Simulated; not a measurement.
**B₂+ (quartet): correlated methods under varied settings at distance B1–B2 = 3.012 Å**

Aim: run B₂+ (quartet) at one geometry under a spread of methods and options, and see what each costs and gives.

The runs use an electronic-structure code, Gaussian basis; the settings change from run to run.

29 further runs of the same task are left out: 8 for a known fault of the program, 15 that didn't finish, 6 set aside as unsound or not needed. Runs told in other sessions of the task aren't counted.

**1. What is computed**

The geometry derives from a PBE0/def2-TZVP stationary point (not a proven minimum). One bond is set to the value named and the two fragments are kept rigid.

2 atoms, charge 1, spin multiplicity 4.

Atoms are counted from 1 here; the program's logs count them from 0.

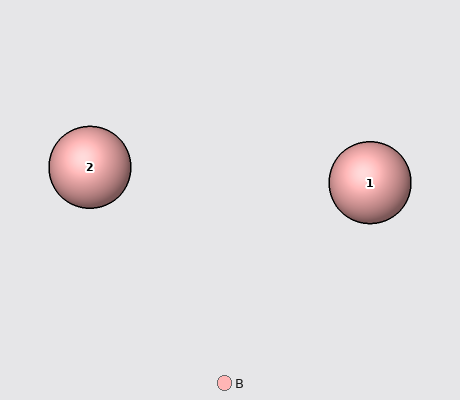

The structure; boron pink; atoms are numbered from 1 in the order of the file.

**2. CCSD on ROHF/aug-cc-pVDZ**

in.yaml reads:

```yaml
crystal:
  periodic: [false, false, false]
  atoms:
    - {symbol: B, position_ang: [0.000000, 0.000000, 0.000000]}
    - {symbol: B, position_ang: [0.000000, 0.000000, 3.012000]}
basis:
  gaussian: {orbitals: aug-cc-pVDZ}
total_charge: 1
magnetization: {spin_polarized: false, initial_magnetization: 3}
correlation: {method: ccsd, electrons: outside_noble_gas}
```

The run is started by

```
> dft run in.yaml --threads 1 --pin off --events-out ev --progress --plain --max-ram 2393MiB
```

Standard output, shortened:

```text
Functional definition: HF
  name "HF"
  cite "Fock, Z. Phys. 61, 126 (1930) doi:10.1007/BF01340294"
  parent pbe
[...]
460 factors; integrals over basis functions are off by at most 6.6e-4 eV
[...]
mean field -1325.39065318 eV, -48.7072081224 hartree, gradient 4.1e-7 eV, S^2 3.750000; 18 other end points of the search recorded, 0 dependent functions left out
[...]
determinant -1325.39065318 eV, -48.7072081224 hartree, with singles and doubles -1327.56145465 eV, -48.7869836048 hartree
determinant -1324.65927501 eV, -48.6803304703 hartree, with singles and doubles -1326.75592045 eV, -48.7573807689 hartree
determinant -1323.96734586 eV, -48.6549025431 hartree, with singles and doubles -1326.92694262 eV, -48.7636657179 hartree
determinant -1323.94781926 eV, -48.6541849539 hartree, with singles and doubles -1326.14757518 eV, -48.7350244929 hartree
determinant -1323.80654199 eV, -48.6489931097 hartree, with singles and doubles -1326.16802224 eV, -48.7357759085 hartree
determinant -1323.67233880 eV, -48.6440612335 hartree, with singles and doubles -1325.81244163 eV, -48.7227085621 hartree
determinant -1322.74707621 eV, -48.6100584604 hartree, with singles and doubles -1327.02754592 eV, -48.7673628209 hartree
determinant -1325.39065318 eV, -48.7072081224 hartree, with singles and doubles -1327.56144332 eV, -48.7869831885 hartree
determinant -1325.39065318 eV, -48.7072081224 hartree, with singles and doubles -1327.56373810 eV, -48.7870675202 hartree
determinant -1322.74707621 eV, -48.6100584604 hartree, with singles and doubles -1327.12056747 eV, -48.7707813000 hartree
2 core orbitals not correlated: weight in the atoms' cores, before any rotation towards them, 1.000 or more for the frozen orbitals, at most 0.000 for the correlated occupied ones
reference -1325.39065318 eV, -48.7072081224 hartree; 4, 1 occupied and 40, 43 virtual orbitals, 460 factors
second order -1.27968997 eV of doubles, -0.02170646 eV of singles
cycle   1  -2.17308507 eV  change   -1.5e-7 eV  update   3.5e-6
Total energy: -1327.56373825 eV, -48.7870675257 hartree
```

Run time: 5.5 s. Hardware: 1 thread of Arm Neoverse V1, shared host.

From the report: correlation -2.1731 eV; T1 0.049; largest double amplitude 0.12.

**3. CCSD(T) on UHF/def2-SVPD**

in.yaml reads:

```yaml
crystal:
  periodic: [false, false, false]
  atoms:
    - {symbol: B, position_ang: [0.000000, 0.000000, 0.000000]}
    - {symbol: B, position_ang: [0.000000, 0.000000, 3.012000]}
basis:
  gaussian: {orbitals: def2-SVPD}
total_charge: 1
magnetization: {spin_polarized: true, initial_magnetization: 3}
hamiltonian: {pseudopotentials: {relativity: scalar}}
correlation: {method: ccsd_t, electrons: valence}
scf: {lower_state_search: off}
output: {forces: true}
```

The command is unchanged.

Standard output, shortened:

```text
Functional definition: HF
  name "HF"
  cite "Fock, Z. Phys. 61, 126 (1930) doi:10.1007/BF01340294"
  parent pbe
[...]
398 factors; integrals over basis functions are off by at most 5.3e-4 eV
[...]
mean field -1324.45172333 eV, -48.6727030868 hartree, gradient 3.3e-6 eV, S^2 3.842570; 0 other end points of the search recorded, 0 dependent functions left out
2 core orbitals not correlated: weight in the atoms' cores, before any rotation towards them, 1.000 or more for the frozen orbitals, at most 0.000 for the correlated occupied ones
reference -1324.45172333 eV, -48.6727030868 hartree; 4, 1 occupied and 34, 37 virtual orbitals, 398 factors
second order -1.14482989 eV of doubles, -0.00000000 eV of singles
cycle   1  -1.54786643 eV  change   -4.0e-1 eV  update   7.9e-2
[...]
cycle  25  -2.01885677 eV  change   -2.6e-7 eV  update   2.6e-7
perturbative correction -0.04705332 eV, -0.0017291778 hartree
[...]
Total energy: -1326.51763342 eV, -48.7486238823 hartree
Relativity: scalar
Atom 0 at     0.000000     0.000000     0.000000 Å, force     0.000000     0.000000     1.050515 eV/Å
Atom 1 at     0.000000     0.000000     3.012000 Å, force     0.000000    -0.000000    -1.050515 eV/Å
Dipole moment:    -0.000000     0.000000    -0.422269 e Å
Checks for a lower state left out: starts, cluster_reference, orbital_swaps, neighbouring_geometries, increment
```

Wall time 1.5 s (1 thread of Arm Neoverse V1, shared host).

From the report: ⟨S²⟩ of the determinant 3.843 (pure quartet: 3.75); correlation -2.0659 eV; T1 0.052; largest double amplitude 0.13.

**4. MP2 on UHF/6-31++G****

in.yaml reads:

```yaml
crystal:
  periodic: [false, false, false]
  atoms:
    - {symbol: B, position_ang: [0.000000, 0.000000, 0.000000]}
    - {symbol: B, position_ang: [0.000000, 0.000000, 3.012000]}
basis:
  gaussian: {orbitals: "6-31++G**"}
total_charge: 1
magnetization: {spin_polarized: true, initial_magnetization: 3}
correlation: {method: mp2, electrons: outside_noble_gas}
output: {forces: true}
```

Same command.

Standard output, shortened:

```text
Functional definition: HF
  name "HF"
  cite "Fock, Z. Phys. 61, 126 (1930) doi:10.1007/BF01340294"
  parent pbe
[...]
326 factors; integrals over basis functions are off by at most 5.9e-4 eV
[...]
mean field -1325.39129821 eV, -48.7072318267 hartree, gradient 3.0e-6 eV, S^2 3.829287; 19 other end points of the search recorded, 0 dependent functions left out
2 core orbitals not correlated: weight in the atoms' cores, before any rotation towards them, 1.000 or more for the frozen orbitals, at most 0.000 for the correlated occupied ones
reference -1325.39129821 eV, -48.7072318267 hartree; 4, 1 occupied and 32, 35 virtual orbitals, 326 factors
second order -1.15303010 eV of doubles, -0.00000000 eV of singles
[...]
Total energy: -1326.54432831 eV, -48.7496049014 hartree
Atom 0 at     0.000000     0.000000     0.000000 Å, force    -0.000000     0.000000     0.941402 eV/Å
Atom 1 at     0.000000     0.000000     3.012000 Å, force     0.000000     0.000000    -0.941402 eV/Å
Dipole moment:     0.000000    -0.000000     0.404772 e Å
```

Run time: 0.66 s. Hardware: 1 thread of Arm Neoverse V1, shared host.

From the report: ⟨S²⟩ of the determinant 3.829 (pure quartet: 3.75).

**5. BCCD on ROHF/6-31++G****

in.yaml, as its differences from that of step 4:

```diff
@@ -8,4 +8,4 @@
 total_charge: 1
-magnetization: {spin_polarized: true, initial_magnetization: 3}
-correlation: {method: mp2, electrons: outside_noble_gas}
+magnetization: {spin_polarized: false, initial_magnetization: 3}
+correlation: {method: bccd, electrons: outside_noble_gas}
 output: {forces: true}
```

Launched as before.

Standard output, shortened:

```text
Functional definition: HF
  name "HF"
  cite "Fock, Z. Phys. 61, 126 (1930) doi:10.1007/BF01340294"
  parent pbe
[...]
326 factors; integrals over basis functions are off by at most 5.9e-4 eV
[...]
mean field -1325.24619519 eV, -48.7018993891 hartree, gradient 1.2e-6 eV, S^2 3.750000; 18 other end points of the search recorded, 0 dependent functions left out
[...]
determinant -1325.24619519 eV, -48.7018993891 hartree, with singles and doubles -1327.35546149 eV, -48.7794134959 hartree
determinant -1324.52671713 eV, -48.6754590580 hartree, with singles and doubles -1326.56195605 eV, -48.7502527090 hartree
determinant -1323.82744114 eV, -48.6497611394 hartree, with singles and doubles -1326.65961509 eV, -48.7538416123 hartree
determinant -1323.81823639 eV, -48.6494228709 hartree, with singles and doubles -1325.90139560 eV, -48.7259775600 hartree
[...]
determinant -1322.59573237 eV, -48.6044966769 hartree, with singles and doubles -1326.93207140 eV, -48.7638541972 hartree
2 core orbitals not correlated: weight in the atoms' cores, before any rotation towards them, 1.000 or more for the frozen orbitals, at most 0.000 for the correlated occupied ones
reference -1325.24619519 eV, -48.7018993891 hartree; 4, 1 occupied and 32, 35 virtual orbitals, 326 factors
second order -1.28240521 eV of doubles, -0.02279337 eV of singles
cycle   1  -2.11915714 eV  change   -6.9e-3 eV  update   1.2e-2
[...]
cycle  21  -2.10297456 eV  change   -3.8e-8 eV  update   2.4e-7
WARN: these amplitudes may be one of several solutions (largest doubles amplitude 0.12, level shift 0.16 eV)
[...]
Total energy: -1327.34916975 eV, -48.7791822789 hartree
Atom 0 at     0.000000     0.000000     0.000000 Å, force     0.000000     0.000000     0.931200 eV/Å
Atom 1 at     0.000000     0.000000     3.012000 Å, force     0.000000    -0.000000    -0.931200 eV/Å
Dipole moment:    -0.000000     0.000000    -0.539471 e Å
```

Run time: 4 s. Hardware: 1 thread of Arm Neoverse V1, shared host.

From the report: correlation -2.1030 eV; largest double amplitude 0.12. The report flags that the cluster equations may have other roots.

**6. CCSD on UHF/pcseg-2**

in.yaml reads:

```yaml
crystal:
  periodic: [false, false, false]
  atoms:
    - {symbol: B, position_ang: [0.000000, 0.000000, 0.000000]}
    - {symbol: B, position_ang: [0.000000, 0.000000, 3.012000]}
basis:
  gaussian: {orbitals: pcseg-2, fitting: {mean_field: def2-universal-jkfit}}
total_charge: 1
magnetization: {spin_polarized: true, initial_magnetization: 3}
correlation: {method: ccsd, electrons: outside_noble_gas, diis_vectors: 4}
accuracy: high
```

The command is unchanged.

Standard output, shortened:

```text
Functional definition: HF
  name "HF"
  cite "Fock, Z. Phys. 61, 126 (1930) doi:10.1007/BF01340294"
  parent pbe
[...]
150 factors; integrals over basis functions are off by at most 4.6e-1 eV
[...]
mean field -1325.53222730 eV, -48.7124108754 hartree, gradient 2.0e-8 eV, S^2 3.827445; 27 other end points of the search recorded, 0 dependent functions left out
determinant -1325.53222730 eV, -48.7124108754 hartree, with singles and doubles -1327.65522386 eV, -48.7904295598 hartree
determinant -1324.64501922 eV, -48.6798065797 hartree, with singles and doubles -1326.81694555 eV, -48.7596234002 hartree
determinant -1324.49971528 eV, -48.6744667584 hartree, with singles and doubles -1326.78761583 eV, -48.7585455527 hartree
determinant -1324.48642032 eV, -48.6739781776 hartree, with singles and doubles -1326.41578030 eV, -48.7448808490 hartree
[...]
determinant -1323.89823010 eV, -48.6523625859 hartree, with singles and doubles -1325.92394577 eV, -48.7268062635 hartree
determinant -1322.78464201 eV, -48.6114389782 hartree, with singles and doubles -1327.07445275 eV, -48.7690866152 hartree
determinant -1325.53222730 eV, -48.7124108754 hartree, with singles and doubles -1327.62277165 eV, -48.7892369629 hartree
determinant -1322.78464201 eV, -48.6114389782 hartree, with singles and doubles -1327.17108450 eV, -48.7726377665 hartree
2 core orbitals not correlated: weight in the atoms' cores, before any rotation towards them, 1.000 or more for the frozen orbitals, at most 0.000 for the correlated occupied ones
reference -1325.53222730 eV, -48.7124108754 hartree; 4, 1 occupied and 54, 57 virtual orbitals, 150 factors
second order -1.27887278 eV of doubles, -0.00000000 eV of singles
cycle   1  -2.09054408 eV  change    2.7e-7 eV  update   2.9e-6
[...]
cycle  25  -2.09053675 eV  change  -5.4e-10 eV  update  3.5e-10
Total energy: -1327.62276405 eV, -48.7892366838 hartree
```

Wall time 7 s (1 thread of Arm Neoverse V1, shared host).

From the report: ⟨S²⟩ of the determinant 3.827 (pure quartet: 3.75); correlation -2.0905 eV; T1 0.047; largest double amplitude 0.13.

**7. CCSD(T) on UHF/6-31G**

in.yaml reads:

```yaml
crystal:
  periodic: [false, false, false]
  atoms:
    - {symbol: B, position_ang: [0.000000, 0.000000, 0.000000]}
    - {symbol: B, position_ang: [0.000000, 0.000000, 3.012000]}
basis:
  gaussian: {orbitals: 6-31G}
total_charge: 1
magnetization: {spin_polarized: true, initial_magnetization: 3}
correlation: {method: ccsd_t, electrons: outside_noble_gas}
```

Launched as before.

Standard output, shortened:

```text
Functional definition: HF
  name "HF"
  cite "Fock, Z. Phys. 61, 126 (1930) doi:10.1007/BF01340294"
  parent pbe
[...]
252 factors; integrals over basis functions are off by at most 2.7e-4 eV
[...]
mean field -1325.31125815 eV, -48.7042904090 hartree, gradient 1.4e-6 eV, S^2 3.829590; 28 other end points of the search recorded, 0 dependent functions left out
determinant -1325.31125815 eV, -48.7042904090 hartree, with singles and doubles -1326.96763568 eV, -48.7651611601 hartree
determinant -1324.45326089 eV, -48.6727595912 hartree, with singles and doubles -1326.24159769 eV, -48.7384797562 hartree
determinant -1324.12836744 eV, -48.6608199771 hartree, with singles and doubles -1325.43441545 eV, -48.7088163562 hartree
determinant -1324.08331850 eV, -48.6591644591 hartree, with singles and doubles -1325.28237109 eV, -48.7032288289 hartree
[...]
determinant -1321.82130748 eV, -48.5760370873 hartree, with singles and doubles -1325.91332524 eV, -48.7264159663 hartree
determinant -1325.31125815 eV, -48.7042904090 hartree, with singles and doubles -1326.97146709 eV, -48.7653019621 hartree
determinant -1322.56254355 eV, -48.6032770104 hartree, with singles and doubles -1326.59878782 eV, -48.7516062515 hartree
2 core orbitals not correlated: weight in the atoms' cores, before any rotation towards them, 1.000 or more for the frozen orbitals, at most 0.000 for the correlated occupied ones
reference -1325.31125815 eV, -48.7042904090 hartree; 4, 1 occupied and 12, 15 virtual orbitals, 252 factors
second order -0.82389562 eV of doubles, -0.00000000 eV of singles
cycle   1  -1.18554828 eV  change   -3.7e-1 eV  update   7.6e-2
[...]
cycle  20  -1.66020099 eV  change    1.1e-6 eV  update   1.2e-6
perturbative correction -0.02268666 eV, -0.0008337193 hartree
WARN: these amplitudes may be one of several solutions (largest doubles amplitude 0.14, level shift 0.22 eV)
Total energy: -1326.99414581 eV, -48.7661353894 hartree
```

It took 1.3 s on 1 thread of Arm Neoverse V1, shared host.

From the report: ⟨S²⟩ of the determinant 3.830 (pure quartet: 3.75); correlation -1.6829 eV; T1 0.048; largest double amplitude 0.14. The report flags that the cluster equations may have other roots.

**8. The runs in one table**

 † marks a result that the program doubts.

| level | correlated | functions | energy (eV) | time |
| --- | --- | --- | --- | --- |
| CCSD on ROHF/aug-cc-pVDZ | outside noble gas | 46 | -1327.5637 | 5.5 s |
| CCSD(T) on UHF/def2-SVPD (relativity set) | valence | 40 | -1326.5176 | 1.5 s |
| MP2 on UHF/6-31++G** | outside noble gas | 38 | -1326.5443 | 0.66 s |
| BCCD on ROHF/6-31++G** † | outside noble gas | 38 | -1327.3492 | 4 s |
| CCSD on UHF/pcseg-2 | outside noble gas | 60 | -1327.6228 | 7 s |
| CCSD(T) on UHF/6-31G † | outside noble gas | 18 | -1326.9941 | 1.3 s |

**9. Results**

```
quantity                         value
    runs                             6
quickest  MP2 on UHF/6-31++G**, 0.66 s
 slowest      CCSD on UHF/pcseg-2, 7 s
```

What this shows: Total energies in different bases, with other cores or another treatment of relativity can't be set against each other. CCSD on UHF/pcseg-2 took 11 times as long as MP2 on UHF/6-31++G**; the jobs differ in more than the method.
